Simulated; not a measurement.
**BNHS (doublet): correlated methods under varied settings**

Aim: run BNHS (doublet) at one geometry under a spread of methods and options, and see what each costs and gives.

Method: the settings change from run to run; program: unnamed code, Gaussian basis.

32 further runs of the same task are left out: 6 for a known fault of the program, 14 that didn't finish, 12 set aside as unsound or not needed. Runs told in other sessions of the task aren't counted.

## Step 1: The geometry

The geometry is a PBE0/def2-TZVP stationary point (not a proven minimum) of the parent state, kept for this charge and spin.

4 atoms, charge 0, spin multiplicity 2.

Atoms are counted from 1 here; the program's logs count them from 0.

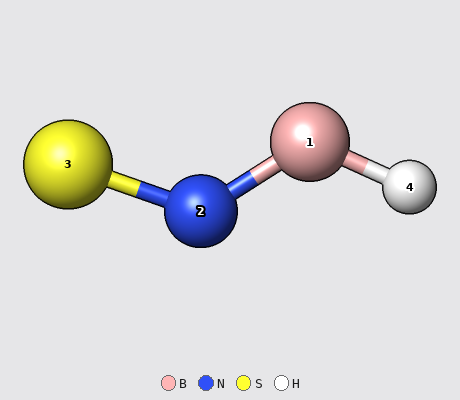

The geometry (boron pink, nitrogen blue, sulfur yellow, hydrogen white); atoms are numbered from 1 in the order of the file.

## Step 2: CCSD(T) on UHF/cc-pVDZ

in.yaml

```yaml
crystal:
  periodic: [false, false, false]
  atoms:
    - {symbol: B, position_ang: [0.000000, -0.350038, 1.730287]}
    - {symbol: N, position_ang: [0.000000, 0.423569, 0.546386]}
    - {symbol: S, position_ang: [0.000000, -0.071192, -0.910810]}
    - {symbol: H, position_ang: [0.000000, 0.133189, 2.823497]}
basis:
  gaussian: {orbitals: cc-pVDZ}
magnetization: {spin_polarized: true, initial_magnetization: 1}
correlation: {method: ccsd_t, electrons: outside_noble_gas}
scf: {lower_state_search: off}
```

The run is started by

```sh
> dft run in.yaml --threads 1 --pin off --events-out ev --progress --plain --max-ram 2393MiB
```

What it wrote, cut to the lines that bear on the results:

```text
Functional definition: HF
  name "HF"
  cite "Fock, Z. Phys. 61, 126 (1930) doi:10.1007/BF01340294"
  parent pbe
[...]
505 factors; integrals over basis functions are off by at most 9.9e-4 eV
[...]
mean field -12984.26337547 eV, -477.1628779988 hartree, gradient 3.2e-6 eV, S^2 1.584172; 0 other end points of the search recorded, 0 dependent functions left out
7 core orbitals not correlated: weight in the atoms' cores, before any rotation towards them, 1.000 or more for the frozen orbitals, at most 0.000 for the correlated occupied ones
reference -12984.26337547 eV, -477.1628779988 hartree; 8, 7 occupied and 36, 37 virtual orbitals, 505 factors
second order -8.81282016 eV of doubles, -0.00000000 eV of singles
cycle   1  -9.20786026 eV  change   -4.0e-1 eV  update   1.0e-1
[...]
cycle  20  -9.90422382 eV  change    2.6e-6 eV  update   3.2e-6
perturbative correction -0.44998901 eV, -0.0165367910 hartree
Total energy: -12994.61758830 eV, -477.5433883019 hartree
Checks for a lower state left out: stability, starts, cluster_reference, orbital_swaps, neighbouring_geometries, increment
```

Wall time 1.7 s (1 thread of AMD EPYC 7B13, shared host).

From the report: ⟨S²⟩ of the determinant 1.584 (pure doublet: 0.75); correlation -10.3542 eV; T1 0.057; largest double amplitude 0.08. The determinant of CCSD(T) (⟨S²⟩ 1.58) is far from a pure spin state, so its energy mixes those of several spin states; high orders of coupled cluster remove much of that, low ones don't.

## Step 3: HF (ROHF)/6-31G

Changes to in.yaml since step 2:

```diff
@@ -8,5 +8,5 @@
 basis:
-  gaussian: {orbitals: cc-pVDZ}
-magnetization: {spin_polarized: true, initial_magnetization: 1}
-correlation: {method: ccsd_t, electrons: outside_noble_gas}
-scf: {lower_state_search: off}
+  gaussian: {orbitals: 6-31G}
+magnetization: {spin_polarized: false, initial_magnetization: 1}
+hamiltonian: {xc: hf}
+output: {orbitals: {seedname: orbitals}}
```

The command is unchanged.

What it wrote:

```text
Functional definition: HF
  name "HF"
  cite "Fock, Z. Phys. 61, 126 (1930) doi:10.1007/BF01340294"
  parent pbe
  exchange = exact_x
  correlation = 0
430 factors; integrals over basis functions are off by at most 2.6e-4 eV
mean field evaluation 1: about -12978.3899 eV, gradient 2.2e1 eV
mean field evaluation 2: about -12978.4845 eV, gradient 2.2e1 eV
mean field evaluation 4: about -12980.3568 eV, gradient 3.8e0 eV
mean field evaluation 8: about -12980.4581 eV, gradient 3.2e-1 eV
mean field evaluation 16: about -12980.4607 eV, gradient 7.2e-6 eV
mean field evaluation 32: about -12980.3815 eV, gradient 2.7e-1 eV
mean field evaluation 64: about -12980.2640 eV, gradient 2.3e-1 eV
mean field evaluation 96: about -12979.4587 eV, gradient 7.6e-1 eV
mean field -12980.46068030 eV, -477.0231315288 hartree, gradient 7.1e-6 eV, S^2 0.750000; 3 other end points of the search recorded, 0 dependent functions left out
reference -12980.46068030 eV, -477.0231315288 hartree; 15, 14 occupied and 18, 19 virtual orbitals, 430 factors
Total energy: -12980.46068030 eV, -477.0231315288 hartree
```

Wall time 0.51 s (1 thread of AMD EPYC 7B13, shared host).

## Step 4: HF (UHF)/6-31G*

Changes to in.yaml since step 3:

```diff
@@ -8,4 +8,4 @@
 basis:
-  gaussian: {orbitals: 6-31G}
-magnetization: {spin_polarized: false, initial_magnetization: 1}
+  gaussian: {orbitals: "6-31G*"}
+magnetization: {spin_polarized: true, initial_magnetization: 1}
 hamiltonian: {xc: hf}
```

Launched as before.

What it wrote, cut to the lines that bear on the results:

```text
Functional definition: HF
  name "HF"
  cite "Fock, Z. Phys. 61, 126 (1930) doi:10.1007/BF01340294"
  parent pbe
[...]
478 factors; integrals over basis functions are off by at most 6.0e-4 eV
[...]
mean field -12983.60110323 eV, -477.1385399428 hartree, gradient 1.3e-5 eV, S^2 1.578065; 13 other end points of the search recorded, 0 dependent functions left out
reference -12983.60110323 eV, -477.1385399428 hartree; 15, 14 occupied and 36, 37 virtual orbitals, 478 factors
Total energy: -12983.60110323 eV, -477.1385399428 hartree
```

Wall time 2.6 s (1 thread of AMD EPYC 7B13, shared host).

From the report: ⟨S²⟩ of the determinant 1.578 (pure doublet: 0.75). The determinant of HF (⟨S²⟩ 1.58) is far from a pure spin state, so its energy mixes those of several spin states; that is harmless only where they are near-degenerate.

## Step 5: CISD/cc-pVDZ

in.yaml

```yaml
crystal:
  periodic: [false, false, false]
  atoms:
    - {symbol: B, position_ang: [0.000000, -0.350038, 1.730287]}
    - {symbol: N, position_ang: [0.000000, 0.423569, 0.546386]}
    - {symbol: S, position_ang: [0.000000, -0.071192, -0.910810]}
    - {symbol: H, position_ang: [0.000000, 0.133189, 2.823497]}
basis:
  gaussian: {orbitals: cc-pVDZ}
magnetization: {spin_polarized: false, initial_magnetization: 1}
hamiltonian: {pseudopotentials: {relativity: none}}
correlation: {active_space: {ras: {orbitals: [7, 1, 36], electrons: 15, max_holes: 2, max_particles: 2}, fixed_orbitals: true}}
scf: {lower_state_search: off}
```

Same command.

What it wrote, cut to the lines that bear on the results:

```text
Functional definition: HF
  name "HF"
  cite "Fock, Z. Phys. 61, 126 (1930) doi:10.1007/BF01340294"
  parent pbe
[...]
505 factors; integrals over basis functions are off by at most 9.9e-4 eV
[...]
mean field -12983.33140895 eV, -477.1286288607 hartree, gradient 2.5e-6 eV, S^2 0.750000; 0 other end points of the search recorded, 0 dependent functions left out
reference -12983.33140895 eV, -477.1286288607 hartree; 15, 14 occupied and 36, 37 virtual orbitals, 505 factors
state -12992.85503697 eV, -477.4786157352 hartree
Total energy: -12992.85503697 eV, -477.4786157352 hartree
Checks for a lower state left out: stability, starts, cluster_reference, orbital_swaps, neighbouring_geometries, increment
```

It took 9.5 s on 1 thread of AMD EPYC 7B13, shared host.

From the report: 86,646 determinants.

## Step 6: BCCD(T) on ROHF/cc-pVDZ

Changes to in.yaml since step 5:

```diff
@@ -10,4 +10,3 @@
 magnetization: {spin_polarized: false, initial_magnetization: 1}
-hamiltonian: {pseudopotentials: {relativity: none}}
-correlation: {active_space: {ras: {orbitals: [7, 1, 36], electrons: 15, max_holes: 2, max_particles: 2}, fixed_orbitals: true}}
-scf: {lower_state_search: off}
+correlation: {method: bccd_t, electrons: valence}
+accuracy: high
```

Same command.

What it wrote, cut to the lines that bear on the results:

```text
Functional definition: HF
  name "HF"
  cite "Fock, Z. Phys. 61, 126 (1930) doi:10.1007/BF01340294"
  parent pbe
[...]
1099 factors; integrals over basis functions are off by at most 3.4e-9 eV
[...]
mean field -12983.33149548 eV, -477.1286320407 hartree, gradient 2.6e-8 eV, S^2 0.750000; 11 other end points of the search recorded, 0 dependent functions left out
[...]
determinant -12983.33149548 eV, -477.1286320407 hartree, with singles and doubles -12994.15205111 eV, -477.5262801259 hartree
determinant -12983.15995224 eV, -477.1223279430 hartree, with singles and doubles -12993.87848913 eV, -477.5162269082 hartree
determinant -12982.53437502 eV, -477.0993384043 hartree, with singles and doubles -12992.67395571 eV, -477.4719611215 hartree
determinant -12983.33149548 eV, -477.1286320407 hartree, with singles and doubles -12994.15966333 eV, -477.5265598697 hartree
determinant -12983.15995224 eV, -477.1223279430 hartree, with singles and doubles -12993.88779307 eV, -477.5165688217 hartree
determinant -12983.04916089 eV, -477.1182564360 hartree, with singles and doubles -12994.14156528 eV, -477.5258947786 hartree
determinant -12983.04916089 eV, -477.1182564360 hartree, with singles and doubles -12994.14318195 eV, -477.5259541900 hartree
unrestricted determinant -12984.26346610 eV, -477.1628813292 hartree, S^2 1.5842
7 core orbitals not correlated: weight in the atoms' cores, before any rotation towards them, 1.000 or more for the frozen orbitals, at most 0.000 for the correlated occupied ones
reference -12983.33149548 eV, -477.1286320407 hartree; 8, 7 occupied and 36, 37 virtual orbitals, 1099 factors
second order -10.14330314 eV of doubles, -0.07626997 eV of singles
cycle   1  -10.73254680 eV  change    9.6e-2 eV  update   6.4e-2
[...]
cycle  35  -10.79987057 eV  change   -1.4e-9 eV  update   1.6e-9
perturbative correction -0.59316918 eV, -0.0217985651 hartree
Total energy: -12994.72453523 eV, -477.5473185289 hartree
```

It took 26 s on 1 thread of AMD EPYC 7B13, shared host; peak memory 0.29 GiB.

From the report: correlation -11.3930 eV; largest double amplitude 0.12.

## Step 7: CCSD(T) on UHF/cc-pVDZ

Changes to in.yaml since step 6:

```diff
@@ -9,4 +9,3 @@
   gaussian: {orbitals: cc-pVDZ}
-magnetization: {spin_polarized: false, initial_magnetization: 1}
-correlation: {method: bccd_t, electrons: valence}
-accuracy: high
+magnetization: {spin_polarized: true, initial_magnetization: 1}
+correlation: {method: ccsd_t, electrons: all, diis_vectors: 4}
```

The command is unchanged.

What it wrote, cut to the lines that bear on the results:

```text
Functional definition: HF
  name "HF"
  cite "Fock, Z. Phys. 61, 126 (1930) doi:10.1007/BF01340294"
  parent pbe
[...]
505 factors; integrals over basis functions are off by at most 9.9e-4 eV
[...]
mean field -12984.26337547 eV, -477.1628779988 hartree, gradient 3.2e-6 eV, S^2 1.584172; 25 other end points of the search recorded, 0 dependent functions left out
determinant -12984.26337547 eV, -477.1628779988 hartree, with singles and doubles -12994.36985882 eV, -477.5342844115 hartree
determinant -12984.06320477 eV, -477.1555218612 hartree, with singles and doubles -12994.31281589 eV, -477.5321881223 hartree
determinant -12983.46665815 eV, -477.1335991772 hartree, with singles and doubles -12993.41844684 eV, -477.4993206661 hartree
determinant -12983.46482239 eV, -477.1335317144 hartree, with singles and doubles -12994.41821667 eV, -477.5360615295 hartree
[...]
determinant -12984.26337547 eV, -477.1628779988 hartree, with singles and doubles -12994.43439822 eV, -477.5366561906 hartree
determinant -12984.06320477 eV, -477.1555218612 hartree, with singles and doubles -12994.39302517 eV, -477.5351357590 hartree
determinant -12983.46482239 eV, -477.1335317144 hartree, with singles and doubles -12994.42784274 eV, -477.5364152813 hartree
determinant -12983.34619569 eV, -477.1291722636 hartree, with singles and doubles -12994.12448391 eV, -477.5252670496 hartree
determinant -12983.29031567 eV, -477.1271187108 hartree, with singles and doubles -12994.15997343 eV, -477.5265712656 hartree
[...]
reference -12983.46482239 eV, -477.1335317144 hartree; 15, 14 occupied and 36, 37 virtual orbitals, 505 factors
second order -10.34178490 eV of doubles, -0.00000000 eV of singles
cycle   1  -10.96302514 eV  change   -4.8e-6 eV  update   2.1e-6
perturbative correction -0.60118988 eV, -0.0220933205 hartree
Total energy: -12995.02903741 eV, -477.5585087778 hartree
```

Run time: 71 s. Hardware: 1 thread of AMD EPYC 7B13, shared host; peak memory 0.28 GiB.

From the report: ⟨S²⟩ of the determinant 0.771 (pure doublet: 0.75); correlation -11.5642 eV; T1 0.034; largest double amplitude 0.13.

## Step 8: All runs side by side

```tsv
level	correlated	functions	energy (eV)	time
CCSD(T) on UHF/cc-pVDZ	outside noble gas	51	-12994.6176	1.7 s
HF (ROHF)/6-31G		33	-12980.4607	0.51 s
HF (UHF)/6-31G*		51	-12983.6011	2.6 s
CISD/cc-pVDZ	valence	51	-12992.8550	9.5 s
BCCD(T) on ROHF/cc-pVDZ	valence	51	-12994.7245	26 s
CCSD(T) on UHF/cc-pVDZ	all	51	-12995.0290	71 s
```

## Step 9: What came out

| quantity | value |
| --- | --- |
| runs | 6 |
| quickest | HF (ROHF)/6-31G, 0.51 s |
| slowest | CCSD(T) on UHF/cc-pVDZ, 71 s |

Total energies in different bases, with other cores or another treatment of relativity can't be set against each other. CCSD(T) on UHF/cc-pVDZ took 138 times as long as HF (ROHF)/6-31G; the jobs differ in more than the method.
